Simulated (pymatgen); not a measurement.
# X-ray and neutron powder patterns of MnAl₆

MnAl₆, orthorhombic, space group Cmcm (No. 63); a = 7.463 Å, b = 6.384 Å and c = 8.757 Å (computed by DFT). The two patterns below are simulations from the same structure, for Cu Kα radiation (1.5418 Å) and neutrons of 1.5402 Å (without magnetic scattering). The axis d doesn’t depend on the wavelength, so lines of the same planes stand at the same place.

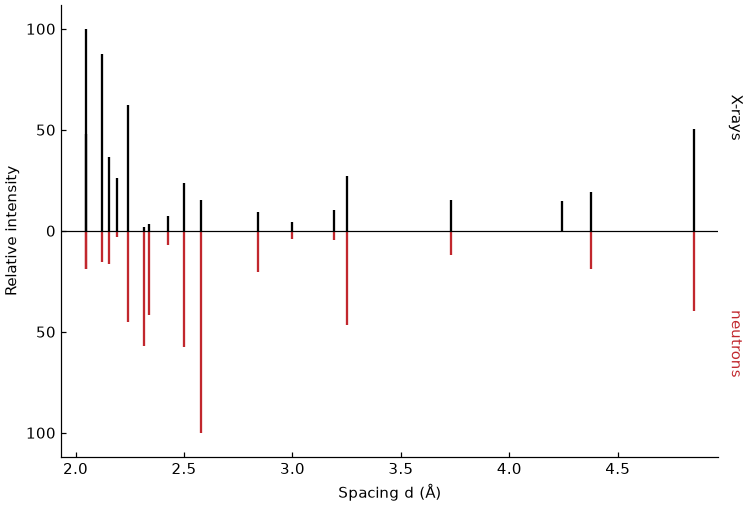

In the range that both cover, (312) (d = 2.049 Å) is the strongest line with X-rays and (022) (d = 2.579 Å) with neutrons. (022) goes from 15 % with X-rays to 100 % with neutrons. (312) goes from 100 % with X-rays to 19 % with neutrons. X-rays scatter from electrons, so Mn with 25 of them outweighs Al with 13, and the atoms' scattering falls off towards small d. Neutrons scatter from nuclei, without such a fall-off, and with scattering lengths that have nothing to do with the number of electrons: −3.7 fm for Mn and 3.4 fm for Al. The negative sign of Mn means a phase opposite to that of the other nuclei. Both patterns are scaled to their strongest line in the range shown; lines under about 0.5 % are missing. The structure is taken as given: this run doesn't tell whether it is the form that the compound takes at room conditions.

Measured cost of the runs behind these results (pymatgen, MnAl6), all on 1 thread of Arm Neoverse V1, shared host:

| run | wall time |
| --- | --- |
| X-ray powder pattern | 1.5 s |
| neutron powder pattern | 1.5 s |
